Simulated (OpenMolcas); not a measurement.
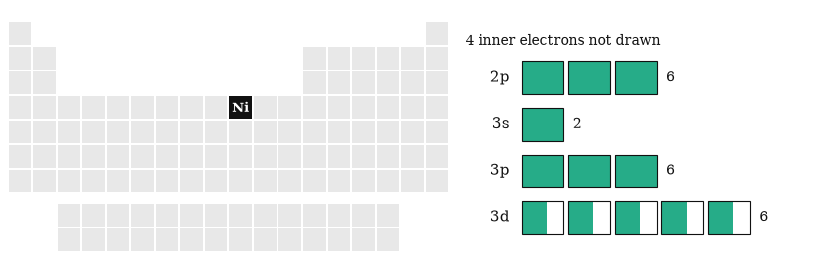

*Left, the place of nickel in the periodic table; right, the outer shells of the leading configuration of the lowest level: a box for each of the 2l + 1 orbitals, shaded by the share of the shell that is filled, with the electron count at the right.*

# Ni⁴⁺: multiconfigurational calculation (part 1 of 2)

- system: Ni⁴⁺, among 6 point charges of −2 e at 1.57 Å, trigonal antiprism (D3d), axial distortion 1.16, whose field is part of the energies.
- method: state-averaged CASSCF, active space 6 electrons in the shell 3d, basis ANO-RCC-VDZP, DKH2 scalar Hamiltonian, spin-orbit coupling by RASSI with atomic mean-field integrals (OpenMolcas)

## Log (extracts)
```
--- SEWARD ---
Basis set label: NI.ANO-RCC...5S4P2D1F.

      Electronic valence basis set:
      ------------------
      Associated Effective Charge  28.000000 au
      Associated Actual Charge     28.000000 au
      Nuclear Model: Point charge

      Shell  nPrim  nBasis  Cartesian Spherical Contaminant
         s      21       5        X
         p      15       4        X
         d      10       2                 X
         f       6       1                 X
                  Relativistic Douglas-Kroll-Hess integrals:
                    - DKH order of Hamiltonian: 2
                    - DKH order of Properties : 0
                  Atomic mean-field integrals
--- RASSCF ---
Wave function specifications:
      -----------------------------

      Number of closed shell electrons          18
      Number of electrons in active shells       6
      Max number of holes in RAS1 space          0
      Max nr of electrons in RAS3 space          0
      Number of inactive orbitals                9
      Number of active orbitals                  5
      Number of secondary orbitals              20
      Spin quantum number                      2.0
      State symmetry                             1
Orbital specifications:
      -----------------------

      Symmetry species                           1   2
                                                ag  au
      Frozen orbitals                            0   0
      Inactive orbitals                          3   6
      Active orbitals                            5   0
      RAS1 orbitals                              0   0
      RAS2 orbitals                              5   0
      RAS3 orbitals                              0   0
      Secondary orbitals                         7  13
      Deleted orbitals                           0   0
      Number of basis functions                 15  19
      Number of CSFs                             5
      Number of root(s) required                 5
      Iter CI   SX   CI       RASSCF       Energy    max ROT     max BLB   max BLB  Level Ln srch  Step   QN
          iter iter root      energy       change     param      element    value   shift minimum  type update
 Nr of preliminary CI iterations:   1
      Total energies have been shifted. Add                -1000.00 au
        1   1    7    0  -530.33747415    0.00E+00   2.11E-01*   4  11 1  8.51E-01*  0.00   0.00    SX    NO
        2   1    8    0  -531.14461403   -8.07E-01* -4.29E-02    6  12 2  4.17E-01*  0.50   0.00    SX    NO
        3   1    8    0  -531.18989651   -4.53E-02*  2.11E-02    4  11 1  6.51E-02*  0.33   0.00    SX    NO
        4   1    7    0  -531.19452581   -4.63E-03* -8.36E-03    6  12 2  4.59E-02*  0.40   0.00    SX    NO
        5   1    7    0  -531.19533974   -8.14E-04* -2.33E-03    5  11 2 -1.58E-02*  0.37   0.71    QN   YES
        6   1    6    0  -531.19550297   -1.63E-04*  4.71E-04    6   9 1 -3.95E-04*  0.38   1.01    QN   YES
        7   1    5    0  -531.19550347   -4.99E-07*  1.99E-04    6   9 1 -1.19E-04*  0.38   1.36    QN   YES
        8   1    4    0  -531.19550351   -4.27E-08* -5.56E-06    5  11 2 -1.21E-05   0.38   1.02    QN   YES
        9   1    3    0  -531.19550351   -1.72E-10   1.04E-06    5  11 2 -3.14E-06   0.38   1.28    QN   YES
      Convergence after  9 iterations
       10   1    3    0  -531.19550351   -6.82E-12   1.04E-06    6   9 2  5.47E-08   0.38   1.28    QN   YES
      Natural orbitals and occupation numbers for root  1
      sym 1:   1.000000   1.000000   2.000000   1.000000   1.000000
      Natural orbitals and occupation numbers for root  2
      sym 1:   1.000000   1.000000   1.000000   2.000000   1.000000
      Natural orbitals and occupation numbers for root  3
      sym 1:   1.000000   1.000000   1.000000   1.000000   2.000000
::    RASSCF root number  1 Total energy:  -1531.23107082
::    RASSCF root number  2 Total energy:  -1531.20905513
::    RASSCF root number  3 Total energy:  -1531.20905504
::    RASSCF root number  4 Total energy:  -1531.16416831
::    RASSCF root number  5 Total energy:  -1531.16416826
--- RASSCF ---
Wave function specifications:
      -----------------------------

      Number of closed shell electrons          18
      Number of electrons in active shells       6
      Max number of holes in RAS1 space          0
      Max nr of electrons in RAS3 space          0
      Number of inactive orbitals                9
      Number of active orbitals                  5
      Number of secondary orbitals              20
      Spin quantum number                      1.0
      State symmetry                             1
Orbital specifications:
      -----------------------

      Symmetry species                           1   2
                                                ag  au
      Frozen orbitals                            0   0
      Inactive orbitals                          3   6
      Active orbitals                            5   0
      RAS1 orbitals                              0   0
      RAS2 orbitals                              5   0
      RAS3 orbitals                              0   0
      Secondary orbitals                         7  13
      Deleted orbitals                           0   0
      Number of basis functions                 15  19
      Number of CSFs                            45
      Number of root(s) required                45
      Iter CI   SX   CI       RASSCF       Energy    max ROT     max BLB   max BLB  Level Ln srch  Step   QN
          iter iter root      energy       change     param      element    value   shift minimum  type update
 Nr of preliminary CI iterations:   1
      Total energies have been shifted. Add                -1000.00 au
        1   1    7    0  -530.99316291    0.00E+00   7.88E-03    7  14 1 -2.26E-02*  0.37   0.00    SX    NO
        2   1    8    0  -530.99391387   -7.51E-04* -1.86E-03    6  11 2 -1.71E-02*  0.35   0.00    SX    NO
        3   1    7    0  -530.99399622   -8.23E-05* -1.15E-03    4  12 2  3.99E-03*  0.36   0.00    SX    NO
        4   1    7    0  -530.99400955   -1.33E-05* -4.19E-04    6  11 2 -2.43E-03*  0.35   0.00    SX    NO
        5   1    6    0  -530.99401196   -2.40E-06* -1.42E-04    4  12 2  9.14E-04*  0.35   0.70    QN   YES
        6   1    5    0  -530.99401251   -5.56E-07* -1.94E-05    6  11 2 -1.91E-05   0.35   1.00    QN   YES
        7   1    4    0  -530.99401251   -6.99E-10  -9.71E-06    6  11 2 -5.29E-06   0.35   1.40    QN   YES
      Convergence after  7 iterations
        8   1    4    0  -530.99401251   -7.00E-11  -9.71E-06    4  12 2  6.27E-07   0.35   1.40    QN   YES
      Natural orbitals and occupation numbers for root  1
      sym 1:   0.587825   1.474537   1.875277   0.587824   1.474537
      Natural orbitals and occupation numbers for root  2
      sym 1:   0.808323   1.496098   1.848316   0.538981   1.308282
      Natural orbitals and occupation numbers for root  3
      sym 1:   0.537649   1.321406   1.852201   0.808915   1.479829
::    RASSCF root number  1 Total energy:  -1531.10219285
::    RASSCF root number  2 Total energy:  -1531.09678094
::    RASSCF root number  3 Total energy:  -1531.09678092
::    RASSCF root number  4 Total energy:  -1531.09067912
::    RASSCF root number  5 Total energy:  -1531.09067909
::    RASSCF root number  6 Total energy:  -1531.08483361
::    RASSCF root number  7 Total energy:  -1531.07822502
::    RASSCF root number  8 Total energy:  -1531.07822501
::    RASSCF root number  9 Total energy:  -1531.06732746
::    RASSCF root number 10 Total energy:  -1531.06732742
::    RASSCF root number 11 Total energy:  -1531.06383150
::    RASSCF root number 12 Total energy:  -1531.06265720
::    RASSCF root number 13 Total energy:  -1531.05912889
::    RASSCF root number 14 Total energy:  -1531.05912886
::    RASSCF root number 15 Total energy:  -1531.05429387
::    RASSCF root number 16 Total energy:  -1531.04997977
::    RASSCF root number 17 Total energy:  -1531.04997977
::    RASSCF root number 18 Total energy:  -1531.04170946
::    RASSCF root number 19 Total energy:  -1531.03903970
::    RASSCF root number 20 Total energy:  -1531.03532914
::    RASSCF root number 21 Total energy:  -1531.03532913
::    RASSCF root number 22 Total energy:  -1531.03451495
::    RASSCF root number 23 Total energy:  -1531.03451494
::    RASSCF root number 24 Total energy:  -1531.03201326
::    RASSCF root number 25 Total energy:  -1531.01684071
::    RASSCF root number 26 Total energy:  -1531.01684067
::    RASSCF root number 27 Total energy:  -1531.00793514
::    RASSCF root number 28 Total energy:  -1531.00743505
::    RASSCF root number 29 Total energy:  -1531.00743502
::    RASSCF root number 30 Total energy:  -1531.00333674
--- RASSCF ---
Wave function specifications:
      -----------------------------

      Number of closed shell electrons          18
      Number of electrons in active shells       6
      Max number of holes in RAS1 space          0
      Max nr of electrons in RAS3 space          0
      Number of inactive orbitals                9
      Number of active orbitals                  5
      Number of secondary orbitals              20
      Spin quantum number                      0.0
      State symmetry                             1
Orbital specifications:
      -----------------------

      Symmetry species                           1   2
                                                ag  au
      Frozen orbitals                            0   0
      Inactive orbitals                          3   6
      Active orbitals                            5   0
      RAS1 orbitals                              0   0
      RAS2 orbitals                              5   0
      RAS3 orbitals                              0   0
      Secondary orbitals                         7  13
      Deleted orbitals                           0   0
      Number of basis functions                 15  19
      Number of CSFs                            50
      Number of root(s) required                50
      Iter CI   SX   CI       RASSCF       Energy    max ROT     max BLB   max BLB  Level Ln srch  Step   QN
          iter iter root      energy       change     param      element    value   shift minimum  type update
 Nr of preliminary CI iterations:   1
      Total energies have been shifted. Add                -1000.00 au
        1   1    7    0  -530.89369207    0.00E+00   3.92E-03    4  15 1  1.17E-02*  0.35   0.00    SX    NO
        2   1    7    0  -530.89387897   -1.87E-04* -9.89E-04    5  10 2 -8.65E-03*  0.34   0.00    SX    NO
        3   1    7    0  -530.89390031   -2.13E-05* -5.96E-04    4  12 2  2.11E-03*  0.35   0.00    SX    NO
        4   1    6    0  -530.89390390   -3.58E-06* -2.26E-04    5  10 2 -1.28E-03*  0.34   0.00    SX    NO
        5   1    6    0  -530.89390457   -6.71E-07* -7.55E-05    4  12 2  4.94E-04*  0.34   0.70    QN   YES
        6   1    5    0  -530.89390473   -1.61E-07* -1.55E-05    6  11 2 -9.56E-06   0.34   1.00    QN   YES
        7   1    4    0  -530.89390473   -2.85E-10  -9.09E-06    6  10 1  3.54E-06   0.34   1.48    QN   YES
      Convergence after  7 iterations
        8   1    4    0  -530.89390473   -3.87E-11  -9.09E-06    4  12 2  4.80E-07   0.34   1.48    QN   YES
      Natural orbitals and occupation numbers for root  1
      sym 1:   1.852107   0.182772   1.852107   0.182772   1.930241
      Natural orbitals and occupation numbers for root  2
      sym 1:   1.387980   0.623677   1.387979   0.623678   1.976686
      Natural orbitals and occupation numbers for root  3
      sym 1:   1.656834   0.365352   1.916980   0.767689   1.293144
::    RASSCF root number  1 Total energy:  -1531.05576526
::    RASSCF root number  2 Total energy:  -1531.04454979
::    RASSCF root number  3 Total energy:  -1531.03161327
::    RASSCF root number  4 Total energy:  -1531.03161324
::    RASSCF root number  5 Total energy:  -1531.02556181
::    RASSCF root number  6 Total energy:  -1531.01673632
::    RASSCF root number  7 Total energy:  -1531.01673631
::    RASSCF root number  8 Total energy:  -1531.00665486
::    RASSCF root number  9 Total energy:  -1531.00665483
::    RASSCF root number 10 Total energy:  -1530.99822860
::    RASSCF root number 11 Total energy:  -1530.99593893
::    RASSCF root number 12 Total energy:  -1530.99593892
::    RASSCF root number 13 Total energy:  -1530.99383345
::    RASSCF root number 14 Total energy:  -1530.98564053
::    RASSCF root number 15 Total energy:  -1530.98337918
::    RASSCF root number 16 Total energy:  -1530.98197831
::    RASSCF root number 17 Total energy:  -1530.98197829
::    RASSCF root number 18 Total energy:  -1530.97340814
::    RASSCF root number 19 Total energy:  -1530.97340813
::    RASSCF root number 20 Total energy:  -1530.97045920
::    RASSCF root number 21 Total energy:  -1530.96598673
::    RASSCF root number 22 Total energy:  -1530.96598669
::    RASSCF root number 23 Total energy:  -1530.95882422
::    RASSCF root number 24 Total energy:  -1530.95882419
::    RASSCF root number 25 Total energy:  -1530.95202688
::    RASSCF root number 26 Total energy:  -1530.93737608
::    RASSCF root number 27 Total energy:  -1530.93719460
::    RASSCF root number 28 Total energy:  -1530.92485115
::    RASSCF root number 29 Total energy:  -1530.92485112
::    RASSCF root number 30 Total energy:  -1530.90873276
```

(Continued in part 2.) Outcome of the run: converged.

The OpenMolcas run behind this took 23 s of wall time on one thread of Arm Neoverse V1. Launch command: `OMP_NUM_THREADS=1 MOLCAS_MEM=1689 MOLCAS_PROJECT=a pymolcas a.inp > a.log`. The host was shared, so the time is rough.
